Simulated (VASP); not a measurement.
# Electron bands of CrPbO₃ by spin

CrPbO₃ (space group Pm3̄m, No. 221); a = 3.861 Å. Calculated in VASP with the PBEsol+U functional (7 × 7 × 7 k-points). The cell of 5 atoms carries a moment of 2.00 μB. Zero is the Fermi level, the same for both spins.

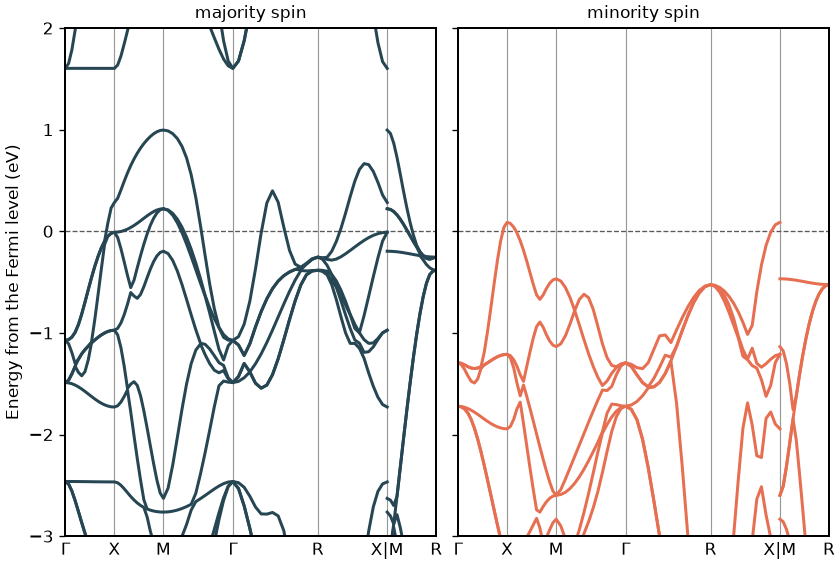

Three majority bands cross the Fermi level. One minority band crosses the Fermi level. The bands are those of this one magnetic state; whether another order of the moments lies lower isn't tested here. The run leaves out spin–orbit coupling, which for Pb splits and shifts bands noticeably.

Run time: 48 s on 8 MPI ranks of AMD EPYC 7R43 (Zen 3), shared host (VASP, SCF and bands, PBEsol+U, spin-polarised, CrPbO3, 5 atoms, k-mesh 7×7×7, cutoff 520 eV).
